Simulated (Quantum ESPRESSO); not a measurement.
**Fields calculation, with input and output: NaI (part 1 of 2)**

The run: fields calculation of NaI (Fm-3m, 2 atoms in the cell). Method and program: Kohn-Sham DFT of a periodic cell, PBEsol with D3, spin-orbit coupling, PseudoDojo 0.4 FR PBEsol stringent, no spin polarisation (Quantum ESPRESSO 7.5).

The structure derives from an entry of the Crystallography Open Database.

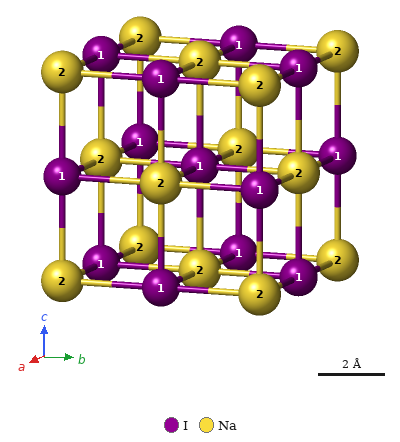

Fig. 1: The structure (ball-and-stick view of the cell 4 times as large as that of the calculation, set on its symmetry axes, seen slightly off an axis; atoms are numbered from 1 in the order of the input). An atom can appear more than once, as a periodic image.

**Key numbers**

| quantity | value |
| --- | --- |
| outcome | converged |
| space group (tolerance 0.01 Å) | Fm-3m (225) |
| electrons treated | 26 |
| free energy | −4617.7409 eV |
| Fermi energy | 5.764 eV |
| gap on the k-point mesh | 3.17 eV |
| pressure | −1.15 GPa |
| largest force (length of the vector) | under 0.001 eV/Å |
| hardware | 1 thread of INTEL XEON PLATINUM @ 2.30GHz (Emerald Rapids), 24 GiB of memory available, shared host |
| wall time | 1.7 min |
| peak memory | 0.36 GiB |

**Input**
```
&CONTROL
  calculation = 'scf'
  prefix = 'pwscf'
  outdir = './tmp'
  pseudo_dir = './pseudo'
  tprnfor = .true.
  tstress = .true.
  disk_io = 'low'
/
&SYSTEM
  ibrav = 0
  A = 4.57696077
  nat = 2
  ntyp = 2
  ecutwfc = 90
  nbnd = 40
  occupations = 'smearing'
  smearing = 'mv'
  degauss = 0.00999582
  noncolin = .true.
  lspinorb = .true.
  vdw_corr = 'grimme-d3'
  dftd3_version = 3
/
&ELECTRONS
  conv_thr = 4d-10
  electron_maxstep = 120
  mixing_beta = 0.5
/
ATOMIC_SPECIES
I    126.9045 I.upf
Na    22.9898 Na.upf
CELL_PARAMETERS alat
   0.0000000000    0.7071067817    0.7071067817
   0.7071067817    0.0000000000    0.7071067817
   0.7071067817    0.7071067817    0.0000000000
ATOMIC_POSITIONS alat
I      0.7071067817    0.7071067817    0.7071067817
Na     0.0000000000    0.0000000000    0.0000000000
K_POINTS automatic
7 7 7 0 0 0
```

**File pp_density.in**
```
&INPUTPP
  prefix = 'pwscf'
  outdir = './tmp'
  filplot = 'density.dat'
  plot_num = 0
/
&PLOT
  nfile = 1
  filepp(1) = 'density.dat'
  iflag = 3
  output_format = 6
  fileout = 'density.cube'
/
```

**File pp_potential.in**
```
&INPUTPP
  prefix = 'pwscf'
  outdir = './tmp'
  filplot = 'potential.dat'
  plot_num = 11
/
&PLOT
  nfile = 1
  filepp(1) = 'potential.dat'
  iflag = 3
  output_format = 6
  fileout = 'potential.cube'
/
```

**File pp_potential_ks.in**
```
&INPUTPP
  prefix = 'pwscf'
  outdir = './tmp'
  filplot = 'potential_ks.dat'
  plot_num = 1
/
&PLOT
  nfile = 1
  filepp(1) = 'potential_ks.dat'
  iflag = 3
  output_format = 6
  fileout = 'potential_ks.cube'
/
```

Launched with:
```bash
OMP_NUM_THREADS=1 pw.x -in pw.in > pw.out
OMP_NUM_THREADS=1 pp.x -in pp_density.in > pp_density.out
OMP_NUM_THREADS=1 pp.x -in pp_potential.in > pp_potential.out
OMP_NUM_THREADS=1 pp.x -in pp_potential_ks.in > pp_potential_ks.out
```

**What the program printed**
```
This program is part of the open-source Quantum ESPRESSO suite
     for quantum simulation of materials; please cite
         "P. Giannozzi et al., J. Phys.:Condens. Matter 21 395502 (2009);
         "P. Giannozzi et al., J. Phys.:Condens. Matter 29 465901 (2017);
         "P. Giannozzi et al., J. Chem. Phys. 152 154105 (2020);
          URL
     in publications or presentations arising from this work. More details at

     Message from routine setup:
     using ibrav=0 with symmetry is DISCOURAGED, use correct ibrav instead

     G-vector sticks info
     --------------------
     sticks:   dense  smooth     PW     G-vecs:    dense   smooth      PW
     Sum        1867    1867    517                52873    52873    7991

     Using Slab Decomposition

     bravais-lattice index     =            0
     lattice parameter (alat)  =       8.6492  a.u.
     unit-cell volume          =     457.5233 (a.u.)^3
     number of atoms/cell      =            2
     number of atomic types    =            2
     number of electrons       =        26.00
     number of Kohn-Sham states=           40
     kinetic-energy cutoff     =      90.0000  Ry
     charge density cutoff     =     360.0000  Ry
     scf convergence threshold =      4.0E-10
     mixing beta               =       0.5000
     number of iterations used =            8  plain     mixing
     Exchange-correlation= PBESOL
                           (   1   4  10   8   0   0   0)
     Non magnetic calculation with spin-orbit

     celldm(1)=   8.649202  celldm(2)=   0.000000  celldm(3)=   0.000000
     celldm(4)=   0.000000  celldm(5)=   0.000000  celldm(6)=   0.000000

     crystal axes: (cart. coord. in units of alat)
               a(1) = (   0.000000   0.707107   0.707107 )
               a(2) = (   0.707107   0.000000   0.707107 )
               a(3) = (   0.707107   0.707107   0.000000 )

     reciprocal axes: (cart. coord. in units 2 pi/alat)
               b(1) = ( -0.707107  0.707107  0.707107 )
               b(2) = (  0.707107 -0.707107  0.707107 )
               b(3) = (  0.707107  0.707107 -0.707107 )

     PseudoPot. # 1 for I  read from file:
     I.upf
     Pseudo is Norm-conserving + core correction, Zval = 17.0
     Generated using ONCVPSP code by D. R. Hamann
     Using radial grid of 1210 points, 10 beta functions with:
                l(1) =   0
                l(2) =   0
                l(3) =   1
                l(4) =   1
                l(5) =   1
                l(6) =   1
                l(7) =   2
                l(8) =   2
                l(9) =   2
               l(10) =   2

     PseudoPot. # 2 for Na read from file:
     Na.upf
     Pseudo is Norm-conserving, Zval =  9.0
     Generated using ONCVPSP code by D. R. Hamann
     Using radial grid of 2016 points,  6 beta functions with:
                l(1) =   0
                l(2) =   0
                l(3) =   1
                l(4) =   1
                l(5) =   1
                l(6) =   1

     atomic species   valence    mass     pseudopotential
     I                17.00   126.90450     I ( 1.00)
     Na                9.00    22.98980     Na( 1.00)

     48 Sym. Ops., with inversion, found

   Cartesian axes

     site n.     atom                  positions (alat units)
         1        I      tau(   1) = (   0.7071068   0.7071068   0.7071068  )
         2        Na     tau(   2) = (   0.0000000   0.0000000   0.0000000  )

     --------------------------------------------
     DFT-D3 Dispersion Correction (3-body terms):
     --------------------------------------------
       Reference C6 values for interpolation:

         atom   Coordination number   C6
         Na         0.000          3216.06
         Na         0.968           372.21
         I          0.000           703.93
         I          0.997           717.00

       Values used:

         atom   Coordination number  R0_AB[au]  C6      C8
         I          5.581            3.532    717.00  65856.01
         Na         5.893            3.504    372.21  48432.19

         Molecular C6 ( Ry / a.u.^6 ) =      2028.72

     number of k points=    20  Marzari-Vanderbilt smearing, width (Ry)=  0.0100
                       cart. coord. in units 2pi/alat
        k(    1) = (   0.0000000   0.0000000   0.0000000), wk =   0.0029155
        k(    2) = (   0.1010153   0.1010153  -0.1010153), wk =   0.0233236
        k(    3) = (   0.2020305   0.2020305  -0.2020305), wk =   0.0233236
        k(    4) = (   0.3030458   0.3030458  -0.3030458), wk =   0.0233236
        k(    5) = (   0.2020305   0.0000000  -0.0000000), wk =   0.0174927
        k(    6) = (   0.3030458   0.1010153  -0.1010153), wk =   0.0699708
        k(    7) = (   0.4040610   0.2020305  -0.2020305), wk =   0.0699708
        k(    8) = (  -0.2020305  -0.4040610   0.4040610), wk =   0.0699708
        k(    9) = (  -0.1010153  -0.3030458   0.3030458), wk =   0.0699708
        k(   10) = (  -0.0000000  -0.2020305   0.2020305), wk =   0.0349854
        k(   11) = (   0.4040610   0.0000000  -0.0000000), wk =   0.0174927
        k(   12) = (   0.5050763   0.1010153  -0.1010153), wk =   0.0699708
        k(   13) = (  -0.1010153  -0.5050763   0.5050763), wk =   0.0699708
        k(   14) = (  -0.0000000  -0.4040610   0.4040610), wk =   0.0349854
        k(   15) = (   0.6060915  -0.0000000   0.0000000), wk =   0.0174927
        k(   16) = (  -0.0000000  -0.6060915   0.6060915), wk =   0.0349854
        k(   17) = (   0.4040610   0.2020305   0.0000000), wk =   0.0699708
        k(   18) = (  -0.2020305  -0.4040610   0.6060915), wk =   0.1399417
        k(   19) = (  -0.1010153  -0.5050763   0.7071068), wk =   0.0699708
        k(   20) = (  -0.0000000  -0.4040610   0.6060915), wk =   0.0699708

     Dense  grid:    52873 G-vectors     FFT dimensions: (  54,  54,  54)

     Initial potential from superposition of free atoms

     starting charge      25.9935, renormalised to      26.0000
     Starting wfcs are   28 randomized atomic wfcs +   12 random wfcs

     Self-consistent Calculation

     iteration #  1     ecut=    90.00 Ry     beta= 0.50
     Davidson diagonalization with overlap
     ethr =  1.00E-02,  avg # of iterations =  5.4

     Threshold (ethr) on eigenvalues was too large:
     Diagonalizing with lowered threshold

     Davidson diagonalization with overlap
     ethr =  5.67E-05,  avg # of iterations =  6.7

     total energy              =    -339.39593750 Ry
     estimated scf accuracy    <       0.01417234 Ry

     iteration #  2     ecut=    90.00 Ry     beta= 0.50
     Davidson diagonalization with overlap
     ethr =  5.45E-05,  avg # of iterations =  2.0

     total energy              =    -339.39756892 Ry
     estimated scf accuracy    <       0.00117431 Ry

     iteration #  3     ecut=    90.00 Ry     beta= 0.50
     Davidson diagonalization with overlap
     ethr =  4.52E-06,  avg # of iterations =  3.5

     total energy              =    -339.39767699 Ry
     estimated scf accuracy    <       0.00016124 Ry

     iteration #  4     ecut=    90.00 Ry     beta= 0.50
     Davidson diagonalization with overlap
     ethr =  6.20E-07,  avg # of iterations =  2.1

     total energy              =    -339.39769170 Ry
     estimated scf accuracy    <       0.00000458 Ry

     iteration #  5     ecut=    90.00 Ry     beta= 0.50
     Davidson diagonalization with overlap
     ethr =  1.76E-08,  avg # of iterations =  2.0

     total energy              =    -339.39769253 Ry
     estimated scf accuracy    <       0.00000013 Ry

     iteration #  6     ecut=    90.00 Ry     beta= 0.50
     Davidson diagonalization with overlap
     ethr =  5.08E-10,  avg # of iterations =  2.0

     total energy              =    -339.39769258 Ry
     estimated scf accuracy    <       0.00000001 Ry

     iteration #  7     ecut=    90.00 Ry     beta= 0.50
     Davidson diagonalization with overlap
     ethr =  4.09E-11,  avg # of iterations =  2.0

     total energy              =    -339.39769258 Ry
     estimated scf accuracy    <          1.2E-09 Ry

     iteration #  8     ecut=    90.00 Ry     beta= 0.50
     Davidson diagonalization with overlap
     ethr =  4.51E-12,  avg # of iterations =  2.0

     End of self-consistent calculation

          k = 0.0000 0.0000 0.0000 (  6615 PWs)   bands (ev):

   -47.1018 -47.1018 -40.9228 -40.9228 -40.9228 -40.9228 -39.2081 -39.2081
   -39.2081 -39.2081 -39.2058 -39.2058 -19.3071 -19.3071 -19.1287 -19.1287
   -19.1287 -19.1287  -7.9451  -7.9451   2.3496   2.3496   3.4437   3.4437
     3.4437   3.4437   6.6089   6.6089  10.9741  10.9741  10.9741  10.9741
    11.0059  11.0059  12.8985  12.8985  12.8985  12.8985  13.4183  13.4183

          k = 0.1010 0.1010-0.1010 (  6603 PWs)   bands (ev):

   -47.1018 -47.1018 -40.9228 -40.9228 -40.9228 -40.9228 -39.2081 -39.2081
   -39.2081 -39.2081 -39.2058 -39.2058 -19.3074 -19.3074 -19.1294 -19.1294
   -19.1288 -19.1288  -7.8896  -7.8896   2.0987   2.0987   3.0468   3.0468
     3.3818   3.3818   7.2667   7.2667  10.5315  10.5315  11.1519  11.1519
    11.1769  11.1769  12.3786  12.3786  12.3982  12.3982  13.9739  13.9739

          k = 0.2020 0.2020-0.2020 (  6573 PWs)   bands (ev):

   -47.1017 -47.1017 -40.9228 -40.9228 -40.9228 -40.9228 -39.2081 -39.2081
   -39.2080 -39.2080 -39.2058 -39.2058 -19.3083 -19.3083 -19.1310 -19.1310
   -19.1289 -19.1289  -7.7588  -7.7588   1.3988   1.3988   2.6863   2.6863
     3.2513   3.2513   8.0104   8.0104  10.6873  10.6873  10.8999  10.8999
    10.9281  10.9281  12.9137  12.9137  12.9522  12.9522  13.3649  13.3649

          k = 0.3030 0.3030-0.3030 (  6574 PWs)   bands (ev):
```
